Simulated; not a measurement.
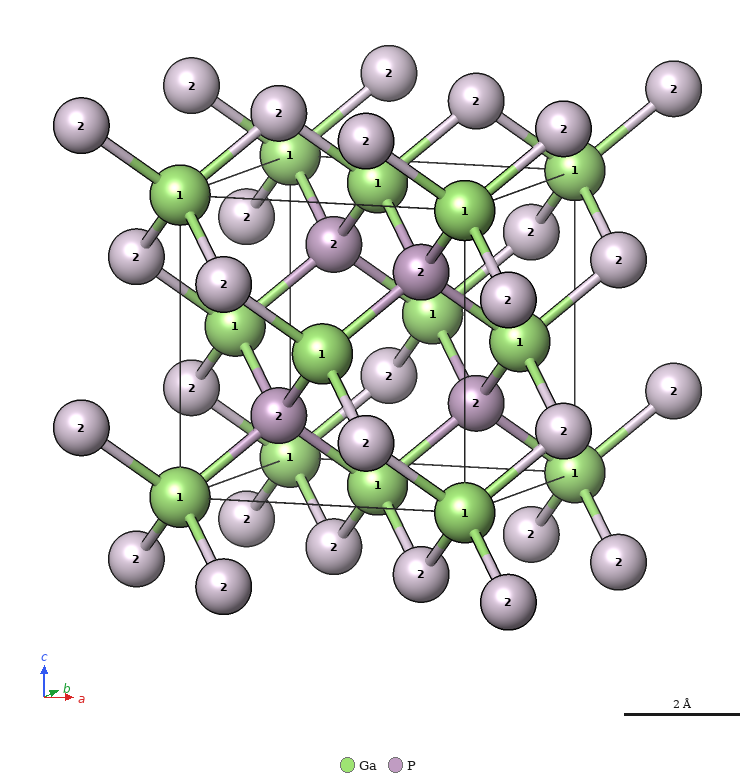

**Figure 1.** The starting structure (ball-and-stick view of the cell 4 times as large as that of the calculation, set on its symmetry axes, seen slightly off an axis; neighbours outside the cell are drawn fainter; atoms are numbered from 1 in the order of the input). Near neighbours in the crystal (not all of them lie inside the picture): Ga has 4 P at 2.31 Å; P has 4 Ga at 2.31 Å.

**Run report: GaP, geometry relaxation**

GaP (F-43m, 2 atoms in the cell), computed with DFT PBE, scalar-relativistic, plane waves, PAW, no spin polarisation.

The structure derives from an entry of the Crystallography Open Database. It belongs to a series of runs on one base structure; here: relaxed again at 9 GPa on a finer mesh. Figures and captions count atoms from 1; the log counts them from 0 in places.

The input:
```yaml
crystal:
  lattice:
    - [0.0, 2.6675376284, 2.6675376284]
    - [2.6675376284, 0.0, 2.6675376284]
    - [2.6675376284, 2.6675376284, 0.0]
  atoms:
    - { symbol: Ga, position: [0.0, 0.0, 0.0] }
    - { symbol: P, position: [0.75, 0.75, 0.75] }
basis:
  ecutwfc: 420
kpoints:
  mp_grid: { grid: [10, 10, 10] }
hamiltonian:
  xc: pbe
scf:
  occupations: { method: fixed }
output:
  forces: true
  stress: true
  eigenvalues: true
relax:
  adjacent_minimum: "off"
  f_tol: 0.001
  max_steps: 60
  cell: { stress_tol: 0.02, p_target: 9.0 }
```

Launch command:
```bash
dft run input.yaml --threads 1 --pin off --max-ram 3072MiB --backend cpu --events-out ev --progress --plain --runs-dir out
```

Output:
```
Engine: dft, x86_64-unknown-linux-gnu
Pseudopotentials: kind: paw
Pseudopotential: Ga, paw, valence charge 13, recommended cutoff 420 eV (normal), Ga.paw
Pseudopotential: P, paw, valence charge 5, recommended cutoff 420 eV (normal), P.paw
Functional definition: PBE
  parameter kappa = 0.804
  parameter beta = 0.06672455060314922
  exchange = pbe_x(kappa = kappa, mu = beta*pi^2/3)
  correlation = pbe_c(beta = beta)
Crystal: 2 atoms, lattice volume = 37.963 Å³
Basis set: ecut = 420 eV, 725 PW (Γ), exchange–correlation on 54×54×54 points (8 copies of the dense FFT grid, shifted against one another)
Bands: 13, of which v1, the nominal top of the filled ones, is band 9 counted from 1 (8 counted from 0)
Symmetry: 24 space group operations
Space group: F-43m (ITA 216), of the structure as read, at distance tolerance 3.4e-5 Å
k-points: 47 of 1000 (time reversal used)
Non-local potential: Ga, projectors of the file, l = 0: 2, l = 1: 2, l = 2: 3, l = 3: 1
Non-local potential: P, projectors of the file, l = 0: 2, l = 1: 2, l = 2: 2
PAW form: soft (Blöchl's): semilocal exchange-correlation on the pseudo side does not see the compensation charge
PAW one-centre angular grid: Ga, 590 points (default); XC on 64 Gauss nodes
PAW one-centre angular grid: P, 110 points (default); XC on 64 Gauss nodes
Initial density: superposition of atomic densities (neutral atoms: chi_scale 0, normalization atom), corrected by the library's trained network
Initial wavefunctions: pseudopotential atomic-orbital guess
Functional: x = pbe(κ = 0.804, μ = 0.2195149727645171), c = pbe(β = 0.06672455060314922)
SCF iter   1: F=—  HF=-4539.463709 eV  |F-HF|=—  |Δ(HF+E_count)|=         —  Δρ=1.59e-3  dr2=1.25e-3  ethr=1.77e-3  ⟨swp⟩=5.0  Hψ=3246  notcnv=0  defer=87
preconditioner: auto → none  [insulator: Δε(μ)=1.476 eV  Ē_g=15.796 eV  n_scr=14 (ndim 8)  ℏωp=25.6 eV  f_vac=0.006  ε∞_Penn≈3.6]
SCF iter   2: F=—  HF=-4539.462600 eV  |F-HF|=—  |Δ(HF+E_count)|=   1.11e-3  Δρ=1.61e-3  dr2=5.79e-4  ethr=6.93e-6  ⟨swp⟩=2.9  Hψ=1623  notcnv=0  defer=92
SCF iter   3: F=—  HF=-4539.462327 eV  |F-HF|=—  |Δ(HF+E_count)|=   2.73e-4  Δρ=6.33e-4  dr2=8.16e-5  ethr=3.21e-6  ⟨swp⟩=2.0  Hψ=1140  notcnv=0  defer=87
SCF iter   4: F=—  HF=-4539.462360 eV  |F-HF|=—  |Δ(HF+E_count)|=   3.35e-5  Δρ=1.79e-4  dr2=7.42e-6  ethr=4.53e-7  ⟨swp⟩=2.0  Hψ=1128  notcnv=0  defer=83
SCF iter   5: F=—  HF=-4539.462357 eV  |F-HF|=—  |Δ(HF+E_count)|=   3.24e-6  Δρ=3.51e-5  dr2=5.20e-7  ethr=4.12e-8  ⟨swp⟩=2.0  Hψ=1005  notcnv=0  defer=81
SCF iter   6: F=—  HF=-4539.462357 eV  |F-HF|=—  |Δ(HF+E_count)|=   2.92e-7  Δρ=2.68e-5  dr2=1.32e-7  ethr=5.56e-10  ⟨swp⟩=9.5  Hψ=3816  notcnv=0
SCF iter   7: F=-4539.462357 eV  HF=-4539.462357 eV  |F-HF|=8.13e-9  |Δ(HF+E_count)|=   3.59e-8  Δρ=6.57e-6  dr2=7.44e-9  ethr=5.56e-10  ⟨swp⟩=4.5  Hψ=2296  notcnv=0
SCF 1 converged in 7 iterations: F = -4539.462357 eV  dr2 = 7.44e-9
  greatest PAW one-centre occupation: 0.994 electrons in one spin orbital (limit 2), on the Ga atom at site 0 (counted from 0), in its partial waves of l = 2
relax step   1: F+E_penalty+E_count = -4539.46235728 eV  Δ(F+E_penalty+E_count) = +0.000e0 eV  max|allowed force component| = 2.313e-16 eV/Å  Δτ_max = 0.0000 Å  P = +8.991 GPa  Ω = 37.963 Å³  (7 SCF iters, dr2 threshold 1.00e-7 eV, accepted)
Initial density: handed on by an earlier stage of this run
Initial wavefunctions: pseudopotential atomic-orbital guess (no wavefunctions were taken with the density)
iter 1 solved again at ethr=1.61e-6 eV; its pass at ethr=3.10e-3 eV (dr2=2.89e-4 eV) is discarded
SCF iter   1: F=—  HF=-4539.462358 eV  |F-HF|=—  |Δ(HF+E_count)|=         —  Δρ=6.69e-6  dr2=7.33e-9  ethr=1.61e-6  ⟨swp⟩=2.8  Hψ=4804  notcnv=0  defer=91
eigensolver tolerance schedule: the retry pair's looser diagonalisation over-reported the residual by 39445.74 of it (diagonalisation noise at an unbounded share of the residual, at the tolerance the schedule requests for it); recorded, not acted on — ethr = c·dr2/N_el stays at c = 1.0e-1
preconditioner: auto → none  [insulator: Δε(μ)=1.489 eV  Ē_g=15.790 eV  n_scr=14 (ndim 8)  ℏωp=25.6 eV  f_vac=0.003  ε∞_Penn≈3.6]
SCF iter   2: F=—  HF=-4539.462357 eV  |F-HF|=—  |Δ(HF+E_count)|=   7.86e-7  Δρ=8.99e-7  dr2=1.34e-10  ethr=4.07e-11  ⟨swp⟩=3.7  Hψ=1495  notcnv=0  defer=83
SCF iter   3: F=—  HF=-4539.462357 eV  |F-HF|=—  |Δ(HF+E_count)|=  1.00e-10  Δρ=9.42e-7  dr2=1.47e-10  ethr=1.00e-12  ⟨swp⟩=11.6  Hψ=4510  notcnv=0
SCF iter   4: F=—  HF=-4539.462357 eV  |F-HF|=—  |Δ(HF+E_count)|=  6.64e-11  Δρ=3.51e-7  dr2=3.71e-11  ethr=1.00e-12  ⟨swp⟩=2.3  Hψ=874  notcnv=0
SCF iter   5: F=—  HF=-4539.462357 eV  |F-HF|=—  |Δ(HF+E_count)|=  1.82e-12  Δρ=1.01e-7  dr2=4.81e-12  ethr=1.00e-12  ⟨swp⟩=1.0  Hψ=611  notcnv=0
SCF iter   6: F=-4539.462357 eV  HF=-4539.462357 eV  |F-HF|=0.00e0  |Δ(HF+E_count)|=    0.00e0  Δρ=8.97e-9  dr2=2.45e-14  ethr=1.00e-12  ⟨swp⟩=5.3  Hψ=2255  notcnv=0
SCF 2 converged in 6 iterations: F = -4539.462357 eV  dr2 = 2.45e-14
relax step   2: F+E_penalty+E_count = -4539.46235728 eV  Δ(F+E_penalty+E_count) = -5.184e-9 eV  max|allowed force component| = 2.591e-16 eV/Å  Δτ_max = 0.0000 Å  P = +8.991 GPa  Ω = 37.963 Å³  stress off target by 9.39e-3 GPa  SCF on the basis re-selected at this cell (its energy is not comparable with the rows above)  (6 SCF iters)
```

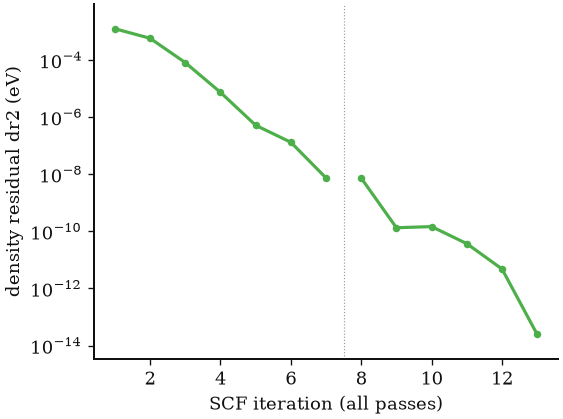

**Figure 2.** Convergence of the self-consistent field: density residual dr2 against the SCF iteration. The dotted lines part the SCF passes of the relaxation: geometry steps, rejected trials and re-solves on a re-selected basis. The passes take 7 and 6 iterations.

```
basis re-selected at this cell: Δ(F+E_penalty+E_count) = -5.184e-9 eV, ΔP = -0.000 GPa vs the last step (what re-selecting the basis moved, of the pressure what is left beyond the Pulay correction that the steps carried, after the strain that the cell walked since its last selection, with what the two solves' SCF thresholds leave and, on support functions, any second-order correction that the steps lacked; it is no measure of the basis error at this ecutwfc). This SCF's stress stands 9.39e-3 GPa from its target on what of the cell is left free (relax.cell.stress_tol is 2.00e-2 GPa) and its largest allowed force component is 2.59e-16 eV/Å (relax.f_tol is 1.00e-3 eV/Å): within both
SCF converged after 6 iterations
Free energy (F): -4539.462357 eV
Harris-Foulkes:  -4539.462357 eV  (|F-HF|=0.00e0)
Internal energy: -4539.462357 eV  (E = F + TS)
E sigma→0 (E₀):  -4539.462357 eV
Fermi energy:    7.925739 eV
--- Per-component energies (eV) ---
  E_band       = -46.089788
  E_kinetic    = 188.426021
  E_local      = -2156.972362  (includes V_loc(G=0)·N_el)
  E_nonlocal   = 458.809616
  E_hartree    = 1001.014092
  E_xc         = -131.871509
  E_vxc        = -120.465187  (∫ρ·V_xc dr)
  E_paw        = -2557.823978  (= ΣΔE_a)
  E_vpaw       = -417.915936  (= ΣTr[D̂ρ^β])
  E_aug_tail   = -0.000123  (compensation charges beyond the density's cutoff)
  E_ewald      = -1341.044113
  E_smearing   = -0.000000  (= −TS)
  E_closure    = 0.000000  (closes the sum)
  Σ components = -4539.462357   (vs F -4539.462357, Δ=0.00e0)
--- Forces (eV/Å), atoms counted from 1 ---
  atom   1  Ga    -0.00000000     0.00000000     0.00000000
  atom   2  P      0.00000000    -0.00000000    -0.00000000
  max |Σ_I F_I| component: 1.48e-16 eV/Å
--- Stress (GPa, compression-positive) ---
        8.990610       0.000000       0.000000
        0.000000       8.990610       0.000000
       -0.000000       0.000000       8.990610
  P = ⅓ Tr σ = 8.9906 GPa (89.906 kbar)
--- Band table (eV; the first three rows and the last of 47) ---
  k-point 0: bands = ["-6.7277", "-6.7277", "-6.7277", "-6.6065", "-6.6065", "-5.0693", "7.9257", "7.9257", "7.9257", "10.2924", "11.7862", "11.7862", "11.7862"]
  k-point 1: bands = ["-6.7406", "-6.7238", "-6.7238", "-6.6066", "-6.6066", "-4.9269", "6.7406", "7.7541", "7.7541", "10.7224", "12.0438", "12.0438", "12.2359"]
  k-point 2: bands = ["-6.7709", "-6.7146", "-6.7146", "-6.6061", "-6.6061", "-4.5155", "4.8364", "7.3872", "7.3872", "10.4934", "12.5309", "12.5309", "13.7654"]
  k-point 46: bands = ["-6.8545", "-6.6762", "-6.6548", "-6.6285", "-6.5936", "-1.6893", "1.0644", "4.1183", "4.2482", "12.0097", "12.3095", "14.8764", "14.9284"]
--- Relaxed structure (1 steps of the walk, 1 accepted, 1 SCFs on fresh bases) ---
  F+E_penalty+E_count = -4539.46235728 eV   max|allowed force component| = 2.591e-16 eV/Å   (the final SCF, on the basis selected at the relaxed cell)
  cell:  # Å, volume = 37.9631 Å³
    - [0.0, 2.6675376284, 2.6675376284]
    - [2.6675376284, 0.0, 2.6675376284]
    - [2.6675376284, 2.6675376284, 0.0]
  atoms:
    - { symbol: Ga, position: [0.0, 0.0, 0.0] }
    - { symbol: P, position: [0.75, 0.75, 0.75] }
```

Trajectory as extended XYZ (Å, eV, eV/Å), 2 frames, from step=1 to step=2:
```
2
Lattice="0.0000 2.6675 2.6675 2.6675 0.0000 2.6675 2.6675 2.6675 0.0000" Properties=species:S:1:pos:R:3:forces:R:3 step=1 energy=-4539.46236 pressure_GPa=8.99
Ga    0.0000    0.0000    0.0000    0.0000   0.0000   0.0000
P     4.0013    4.0013    4.0013    0.0000   0.0000   0.0000
2
Lattice="0.0000 2.6675 2.6675 2.6675 0.0000 2.6675 2.6675 2.6675 0.0000" Properties=species:S:1:pos:R:3:forces:R:3 step=2 energy=-4539.46236 pressure_GPa=8.99
Ga    0.0000    0.0000    0.0000    0.0000   0.0000   0.0000
P     4.0013    4.0013    4.0013    0.0000   0.0000   0.0000
```

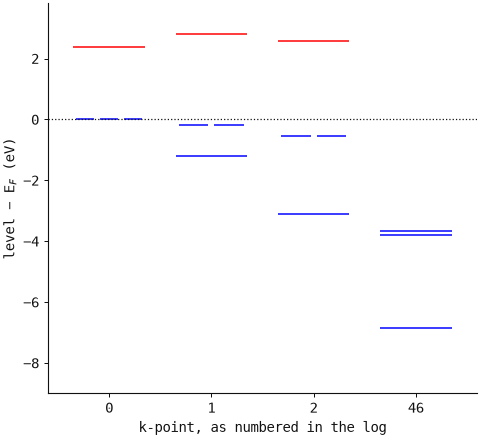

**Figure 3.** Kohn–Sham levels near the Fermi level (dotted) at the few k-points that the log prints; levels within 0.02 eV of each other stand side by side. Among these points the highest filled and lowest empty levels are 2.37 eV apart; the gap on the full mesh, 1.49 eV, has an edge at a point that isn't printed.

Results in brief:

| quantity | value |
| --- | --- |
| outcome | converged |
| space group (tolerance 0.01 Å) | F-43m (216) |
| electrons treated | 18 |
| free energy | −4539.4624 eV |
| Fermi energy | 7.926 eV |
| gap on the k-point mesh | 1.49 eV |
| pressure | 8.99 GPa |
| final volume | 37.96 Å³ |
| largest force (length of the vector) at the end | under 0.001 eV/Å |
| final cell | a = 3.772 Å, b = 3.772 Å, c = 3.772 Å, α = 60.00°, β = 60.00°, γ = 60.00° |
| hardware | 1 thread of Intel Xeon @ 2.50GHz (Skylake/Cascade Lake), 189 GiB of memory available, shared host |
| wall time | 13 s |
| peak memory | 0.35 GiB |

Remarks:

The cell was relaxed to the target pressure of the input; what is minimised is then the enthalpy E + pV.
